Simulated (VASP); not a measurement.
# TlCrF3 under several levels and settings, part 3 of 6

Aim: see what TlCrF3 gives as the level of theory, the job and the settings change. The cell is invented: it takes the structure of a Materials Project entry for KCrF3 (space group 123 there), with some of its atoms replaced by other elements, volume scaled by an estimate. It may not be a known or stable phase.

VASP 6.6.1, plane waves and PAW; the level of theory is named at each step.

Still holding for the runs below: The cell holds one magnetic atom, so no antiferromagnetic order fits into it. The k-mesh is coarse for a metal. Oxides and halides of Cr are often magnetic insulators, and a metal at this level, without U or exact exchange, may be an artefact.

So far. Step 3 (Second relaxation): It ends with forces that vanish by symmetry and a pressure of 0.00 GPa. Step 4 (Reference run): In this run the pressure is 0.01 GPa, with stress components up to 0.63 GPa and forces up to 0.000 eV/Å, so either the cell is not fully relaxed at these settings or the loop stopped before the stress settled.

### Step 5. Relaxing cell and atoms (revPBE + D3

This step: revPBE with D3, spin-polarised from a ferromagnetic start (one magnetic atom a cell); plane waves and PAW (Tl_d, Cr_pv, F); invented cell (VASP 6.6.1).

Properties are meant for the cell that this level of theory prefers, so cell and atoms are relaxed first (ISIF = 3) until forces and stress are small; EDIFFG sets the threshold. revPBE by itself binds more weakly than PBE and expands cells; dispersion terms fitted to it are the larger for that. A dispersion term adds the long-range attraction that semilocal functionals lack. D3 makes the C6 coefficients depend on coordination; zero damping switches the term off at short range.

Input file INCAR:

```
SYSTEM = TlCrF3
PREC = Accurate
ENCUT = 520
EDIFF = 1E-06
NELM = 100
ISMEAR = -1
SIGMA = 0.05
LREAL = .FALSE.
ALGO = Normal
GGA = RE
IVDW = 11
NBANDS = 31
ISPIN = 2
MAGMOM = 0 3 0 0 0
LMAXMIX = 4
LORBIT = 11
LWAVE = .FALSE.
LCHARG = .FALSE.
KPAR = 2
IBRION = 2
NSW = 60
ISIF = 3
EDIFFG = -0.01
```

Input file POSCAR:

```
TlCrF3
1.0
    4.2086387081      0.0000000000      0.0000000000
    0.0000000000      4.2086387081      0.0000000000
    0.0000000000      0.0000000000      4.3407705160
Tl Cr F
1 1 3
Direct
    0.4835360000      0.4965860000      0.4969620000
    0.0245880000      0.0112420000      0.0065920000
   -0.0283270000      0.0265580000      0.5031420000
   -0.0165650000      0.4890880000      0.0158240000
    0.5046620000      0.0087710000      0.0097200000
```

Input file KPOINTS:

```
Automatic mesh
0
Gamma
5 5 5
0 0 0
```

The projector-augmented-wave data sets are Tl_d, Cr_pv and F (PBE family, release 54).

On the command line:

```
mpirun -np 2 vasp_std
```

Log:

```text
[banner, memory and clock lines left out]
running    2 mpi-ranks, on    1 nodes
 distrk:  each k-point on    1 cores,    2 groups
 distr:  one band on    1 cores,    1 groups

 POSCAR found type information on POSCAR TlCrF
 POSCAR found :  3 types and       5 ions
|                                                                             |
|               ----> ADVICE to this user running VASP <----                  |
|                                                                             |
|     You enforced a specific xc type in the INCAR file but a different       |
|     [... a line on the potential file left out ...]
|     I HOPE YOU KNOW WHAT YOU ARE DOING!                                     |
|                                                                             |

 LDA part: xc-table for (Slater+PW92), standard interpolation
 POSCAR, INCAR and KPOINTS ok, starting setup
 FFT: planning ... GRIDC
 FFT: planning ... GRID_SOFT
 FFT: planning ... GRID
 WAVECAR not read
 entering main loop
       N       E                     dE             d eps       ncg     rms          rms(c)
DAV:   1     0.441141200357E+03    0.44114E+03   -0.24905E+04  7812   0.151E+03
DAV:   2     0.113261391567E+01   -0.44001E+03   -0.41721E+03  8755   0.414E+02
DAV:   3    -0.284741290006E+02   -0.29607E+02   -0.29343E+02  8981   0.113E+02
DAV:   4    -0.288490471226E+02   -0.37492E+00   -0.37445E+00  9090   0.133E+01
DAV:   5    -0.288561677152E+02   -0.71206E-02   -0.71152E-02  9336   0.184E+00    0.147E+01
DAV:   6    -0.264157267965E+02    0.24404E+01   -0.26652E+01  9021   0.354E+01    0.138E+01
DAV:   7    -0.260566031452E+02    0.35912E+00   -0.25075E+00  8003   0.171E+01    0.778E+00
DAV:   8    -0.260202521318E+02    0.36351E-01   -0.43334E-01  9039   0.426E+00    0.384E+00
DAV:   9    -0.260062734872E+02    0.13979E-01   -0.17392E-01  8588   0.298E+00    0.797E-01
DAV:  10    -0.260088594997E+02   -0.25860E-02   -0.51551E-02  8267   0.164E+00    0.440E-01
DAV:  11    -0.260109303969E+02   -0.20709E-02   -0.30562E-03  8778   0.429E-01    0.118E-01
DAV:  12    -0.260112846589E+02   -0.35426E-03   -0.37339E-04  8541   0.126E-01    0.753E-02
DAV:  13    -0.260115309242E+02   -0.24627E-03   -0.17917E-04  8372   0.846E-02    0.392E-02
DAV:  14    -0.260116112737E+02   -0.80349E-04   -0.10471E-04  8050   0.609E-02    0.244E-02
DAV:  15    -0.260116170288E+02   -0.57551E-05   -0.86506E-06  8758   0.205E-02    0.129E-02
DAV:  16    -0.260116179006E+02   -0.87178E-06   -0.39462E-06  6929   0.102E-02
   1 F= -.27970917E+02 E0= -.27964719E+02  d E =-.279709E+02  mag=     4.0000
 curvature:   0.00 expect dE= 0.000E+00 dE for cont linesearch  0.000E+00
 trial: gam= 0.00000 g(F)=  0.185E+00 g(S)=  0.753E+00 ort = 0.000E+00 (trialstep = 0.100E+01)
 search vector abs. value=  0.938E+00
 bond charge predicted
       N       E                     dE             d eps       ncg     rms          rms(c)
DAV:   1    -0.349809836111E+02   -0.89694E+01   -0.28055E+02  8141   0.167E+02    0.247E+01
DAV:   2    -0.269789289167E+02    0.80021E+01   -0.34156E+01  7896   0.444E+01    0.971E+00
DAV:   3    -0.261050504021E+02    0.87388E+00   -0.41997E+00  8219   0.193E+01    0.628E+00
DAV:   4    -0.260126177420E+02    0.92433E-01   -0.28385E-01  8925   0.376E+00    0.386E+00
DAV:   5    -0.259877905839E+02    0.24827E-01   -0.36867E-02  8706   0.150E+00    0.221E+00
DAV:   6    -0.259770658105E+02    0.10725E-01   -0.21310E-02  8799   0.116E+00    0.604E-01
DAV:   7    -0.259772923081E+02   -0.22650E-03   -0.47055E-03  8701   0.466E-01    0.173E-01
DAV:   8    -0.259772987118E+02   -0.64037E-05   -0.63412E-04  8773   0.207E-01    0.620E-02
DAV:   9    -0.259773263139E+02   -0.27602E-04   -0.10379E-04  8835   0.708E-02    0.280E-02
DAV:  10    -0.259773397343E+02   -0.13420E-04   -0.24944E-05  8731   0.286E-02    0.189E-02
DAV:  11    -0.259773415774E+02   -0.18431E-05   -0.50621E-06  7447   0.118E-02    0.827E-03
DAV:  12    -0.259773444562E+02   -0.28788E-05   -0.44195E-06  7408   0.138E-02    0.590E-03
DAV:  13    -0.259773447657E+02   -0.30951E-06   -0.99864E-07  6623   0.653E-03
   2 F= -.28303502E+02 E0= -.28297041E+02  d E =-.332585E+00  mag=     4.0000
[... from here on, the cycles between the ionic steps are left out ...]
   3 F= -.28277124E+02 E0= -.28270459E+02  d E =-.306207E+00  mag=     4.0000
   4 F= -.28308782E+02 E0= -.28302269E+02  d E =-.337865E+00  mag=     4.0000
   5 F= -.28308406E+02 E0= -.28301906E+02  d E =-.337489E+00  mag=     4.0000
   6 F= -.28338278E+02 E0= -.28331998E+02  d E =-.298717E-01  mag=     4.0000
   7 F= -.28357976E+02 E0= -.28351895E+02  d E =-.495695E-01  mag=     4.0000
   8 F= -.28364728E+02 E0= -.28358528E+02  d E =-.675230E-02  mag=     4.0000
   9 F= -.28365820E+02 E0= -.28359657E+02  d E =-.784488E-02  mag=     4.0000
  10 F= -.28367501E+02 E0= -.28361356E+02  d E =-.168023E-02  mag=     4.0000
  11 F= -.28370978E+02 E0= -.28364891E+02  d E =-.515722E-02  mag=     4.0000
  12 F= -.28371052E+02 E0= -.28365037E+02  d E =-.523116E-02  mag=     4.0000
  13 F= -.28372136E+02 E0= -.28366094E+02  d E =-.631554E-02  mag=     4.0000
  14 F= -.28372545E+02 E0= -.28366497E+02  d E =-.409073E-03  mag=     4.0000
  15 F= -.28372666E+02 E0= -.28366616E+02  d E =-.530289E-03  mag=     4.0000
  16 F= -.28372798E+02 E0= -.28366757E+02  d E =-.131809E-03  mag=     4.0000
  17 F= -.28373102E+02 E0= -.28367070E+02  d E =-.435239E-03  mag=     4.0000
  18 F= -.28373282E+02 E0= -.28367276E+02  d E =-.615284E-03  mag=     4.0000
  19 F= -.28373293E+02 E0= -.28367283E+02  d E =-.626491E-03  mag=     4.0000
  20 F= -.28373292E+02 E0= -.28367284E+02  d E =-.625816E-03  mag=     4.0000
 curvature:  -2.10 expect dE=-0.162E-03 dE for cont linesearch -0.808E-09
 trial: gam=-0.00792 g(F)=  0.119E-04 g(S)=  0.652E-04 ort =-0.210E-05 (trialstep = 0.184E+00)
 search vector abs. value=  0.779E-04
 bond charge predicted
       N       E                     dE             d eps       ncg     rms          rms(c)
DAV:   1    -0.260128663194E+02   -0.16466E-03   -0.45882E-04  8690   0.205E-01    0.230E-02
DAV:   2    -0.260128632695E+02    0.30499E-05   -0.27537E-05  7931   0.409E-02    0.134E-02
DAV:   3    -0.260128621723E+02    0.10972E-05   -0.20737E-06  7082   0.130E-02    0.672E-03
DAV:   4    -0.260128618771E+02    0.29525E-06   -0.51386E-07  4067   0.588E-03
  21 F= -.28373304E+02 E0= -.28367295E+02  d E =-.120115E-04  mag=     4.0000
 ZBRENT: can't locate minimum, use default step
 trial-energy change:   -0.000012  1 .order   -0.000013   -0.000014   -0.000013
 step:   0.7374(harm=  1.6105)  dis= 0.00018  next Energy=   -28.373354 (dE=-0.621E-04)
 reached required accuracy - stopping structural energy minimisation
```

The job ended after 7.1 min (2 MPI ranks of Intel Xeon 6975P-C (Granite Rapids), shared host; peak memory 0.75 GiB; 14 min of CPU time).

OUTCAR, selected parts (step 5):

```text
   k-points           NKPTS =     63   k-points in BZ     NKDIM =     63   number of bands    NBANDS=     31

   NELECT =      46.0000    total number of electrons

 Edisp (eV)   -2.36059

 E-fermi :   3.5814

 spin component 1
 k-point     1 :       0.0000    0.0000    0.0000
  band No.  band energies     occupation
    ...
     22       2.1957      1.00000
     23       2.2082      1.00000
     24       2.2096      1.00000
     25       2.9397      1.00000
     26       2.9585      1.00000
     27       7.2458      0.00000
     28       8.1008      0.00000
     29       8.1866      0.00000
     30       8.1960      0.00000
     31       9.5236      0.00000

 k-point     2 :       0.2000    0.0000    0.0000
  band No.  band energies     occupation
    ...
     22       2.2088      1.00000
     23       2.3294      1.00000
     24       2.3432      1.00000
     25       2.9468      1.00000
     26       3.2526      0.99861
     27       6.2977      0.00000
     28       8.0700      0.00000
     29       8.1605      0.00000
     30       8.5491      0.00000
     31       9.5258      0.00000

 Edisp (eV)   -2.36044

  Total      -0.01854     0.00387     0.01046    -0.04006     0.02334    -0.01862
  in kB      -0.33368     0.06966     0.18816    -0.72082     0.41997    -0.33512
  external pressure =       -0.03 kB  Pullay stress =        0.00 kB

 POSITION                                       TOTAL-FORCE (eV/Angst)
 -----------------------------------------------------------------------------------
      2.19824      2.25419      2.27655         0.005424     -0.002117      0.000907
      4.42319      0.03209      0.03124         0.004760     -0.005170     -0.006983
      4.42528      0.02998      2.27722        -0.003312      0.002379      0.000544
      4.42599      2.25358      0.02880        -0.003402      0.004030      0.003121
      2.19944      0.02994      0.02918        -0.003471      0.000878      0.002411
 -----------------------------------------------------------------------------------
    total drift:                                0.000948     -0.001020     -0.000135

  FREE ENERGIE OF THE ION-ELECTRON SYSTEM (eV)
  ---------------------------------------------------
  free  energy   TOTEN  =       -28.3733041567 eV

  energy  without entropy=      -28.3612865030  energy(sigma->0) =      -28.36729533

 magnetization (x)
# of ion       s       p       d       tot
------------------------------------------
    1       -0.000   0.002   0.001   0.002
    2        0.025   0.018   3.703   3.745
    3        0.004  -0.006   0.000  -0.003
    4        0.003  -0.006   0.000  -0.002
    5        0.004  -0.006   0.000  -0.002
--------------------------------------------------
tot          0.035   0.002   3.703   3.741

[... 4 parts as in an earlier step ...]

[... 18 further parts left out ...]
```

CONTCAR:

```
TlCrF3
   1.00000000000000
     4.4528434853629886    0.0024207939074561    0.0011508018591147
     0.0024255552391035    4.4482523773213192   -0.0014495148080459
     0.0011845055441513   -0.0014634524523005    4.4950071459494838
  Tl              Cr              F
     1     1     3
Direct
     0.4932605942112342    0.5066572568030069    0.5064990065478101
     0.9933340497452788    0.0066764977198337    0.0066978111501800
     0.9936723250740735    0.0063644896376731    0.5063585689819263
     0.9936927638799822    0.5060829348024601    0.0063164087183962
     0.4939342670894391    0.0064638210370368    0.0063682046016888
```

The PAW data sets were made with PBE, which is usual practice but a small mismatch for other functionals. After so large a change of volume the plane waves of the start cell no longer fit, so the final stress carries a basis-set error.

Relaxation path:

| step | energy less that of the first step (eV) | largest force (eV/Å) | pressure (GPa) | volume (Å³) |
| --- | --- | --- | --- | --- |
| 1 | 0.0000 | 1.5133 | 10.60 | 76.89 |
| 2 | -0.3326 | 0.6048 | 1.28 | 88.77 |
| 3 | -0.3062 | 0.4745 | -5.25 | 91.57 |
| 4 | -0.3379 | 0.5574 | -0.88 | 89.60 |
| 5 | -0.3375 | 0.5717 | -0.18 | 89.34 |
| 6 | -0.3674 | 0.3540 | 0.56 | 88.94 |
| 7 | -0.3871 | 0.1736 | 2.19 | 88.24 |
| 8 | -0.3938 | 0.1875 | -0.99 | 89.49 |
| 9 | -0.3949 | 0.1650 | -0.13 | 89.15 |
| 10 | -0.3966 | 0.1365 | -0.11 | 89.13 |
| 11 | -0.4001 | 0.0835 | -0.04 | 89.07 |
| 12 | -0.4001 | 0.1415 | 0.25 | 88.96 |
| 13 | -0.4012 | 0.0704 | 0.08 | 89.01 |
| 14 | -0.4016 | 0.0562 | -0.20 | 89.12 |
| 15 | -0.4017 | 0.0437 | -0.45 | 89.21 |
| 16 | -0.4019 | 0.0393 | -0.40 | 89.19 |
| 17 | -0.4022 | 0.0268 | -0.25 | 89.13 |
| 18 | -0.4024 | 0.0116 | 0.05 | 89.02 |
| 19 | -0.4024 | 0.0108 | -0.01 | 89.04 |
| 20 | -0.4024 | 0.0108 | -0.02 | 89.04 |
| 21 | -0.4024 | 0.0099 | 0.00 | 89.03 |

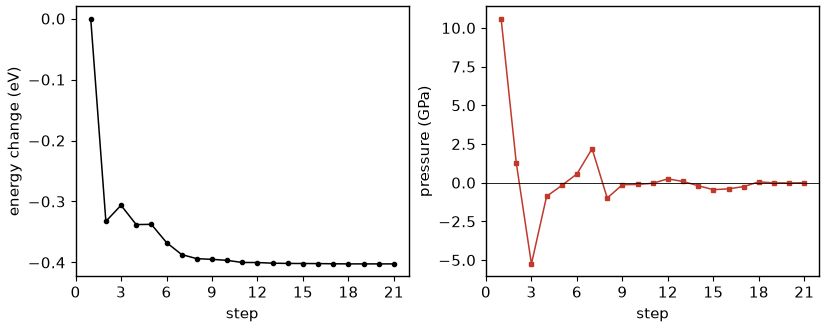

Energy and pressure along the relaxation.

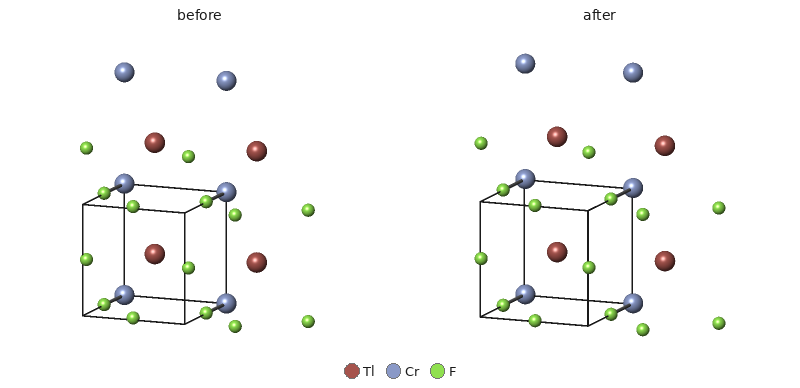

The structure before and after the relaxation, drawn at the same scale. Bonds to atoms that aren't drawn are left out.

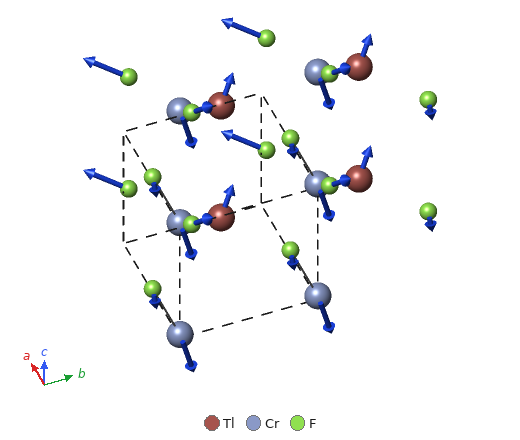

Displacements in the relaxation, exaggerated, measured against the changing cell; the longest in the cell stands for 0.14 Å. Bonds to atoms that aren't drawn are left out. 1×2×2 cells are drawn. Some periodic images of atoms are drawn too.

| cell as run | before | after | change |
| --- | --- | --- | --- |
| a (Å) | 4.209 | 4.453 | +5.8 % |
| b (Å) | 4.209 | 4.448 | +5.7 % |
| c (Å) | 4.341 | 4.495 | +3.6 % |
| α (°) | 90.00 | 90.04 | +0.0 % |
| β (°) | 90.00 | 89.97 | -0.0 % |
| γ (°) | 90.00 | 89.94 | -0.1 % |
| volume (Å³/atom) | 15.38 | 17.81 | +15.8 % |

The atoms that moved most (Å, as changes of fractional coordinates times the final cell):

| atom | dx | dy | dz | length |
| --- | --- | --- | --- | --- |
| Cr2 | -0.139 | -0.020 | 0.000 | 0.141 |
| F3 | 0.098 | -0.090 | 0.015 | 0.134 |
| F4 | 0.046 | 0.076 | -0.043 | 0.098 |
| Tl1 | 0.043 | 0.045 | 0.043 | 0.076 |
| F5 | -0.048 | -0.010 | -0.015 | 0.051 |

Final coordinates:

```xyz
5
Lattice="4.4528 0.0024 0.0012 0.0024 4.4483 -0.0014 0.0012 -0.0015 4.4950" Properties=species:S:1:pos:R:3 pbc="T T T"
Tl    2.1982    2.2542    2.2765
Cr   -0.0297    0.0297    0.0301
F    -0.0276    0.0276    2.2761
F    -0.0269    2.2512    0.0277
F     2.1994    0.0299    0.0292
```

This step gave:

```
bands                           : 31
irreducible k-points            : 63
symmetry operations             : 1
free energy (TOTEN)             : -28.37 eV
energy at zero smearing         : -28.37 eV
Fermi energy                    : 3.581 eV
pressure                        : -0.002529 GPa
SCF cycles over all ionic steps : 163
```

Spin moment in the PAW sphere by atom:

| atom | spin moment in the PAW sphere (μB) |
| --- | --- |
| Tl1 | 0.00 |
| Cr2 | 3.75 |
| F3 | 0.00 |
| F4 | 0.00 |
| F5 | 0.00 |

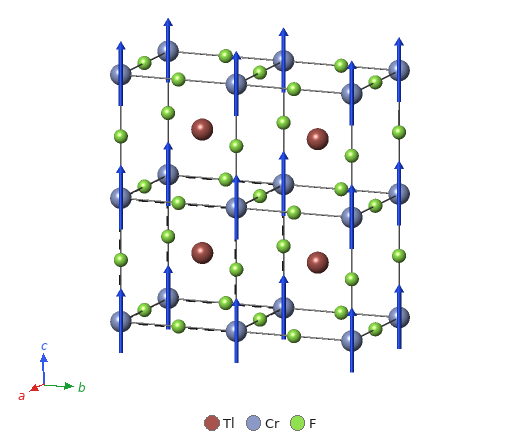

Spin moment in the PAW sphere as arrows, the longest 3.75 μB. Up and down stand for the sign. Arrows give size and sign along the axis of quantisation, drawn up and down the page. 1×2×2 cells are drawn. Some periodic images of atoms are drawn too.

It ends with a largest force of 0.010 eV/Å and a pressure of 0.00 GPa.

(Continued in part 4 of 6.)

[Lines on the potential files, build, host, timing and source positions are cut from VASP's logs without a mark.]

[Logs are printed without paths, hosts, clocks, repeated set-up lines and the standing remarks that a program may print on its own settings, such as how far it seeks lower states.]

[Hosts, paths, dates, database ids (printed as entryN), source tags and the programs' standing remarks are cut or masked in the printed files.]

[A measured line is paired with the nearest computed mode of its activity, which favours agreement.]

[In band tables of VASP the shares of atoms and orbitals are scaled to a sum of 1 inside the atoms' spheres.]
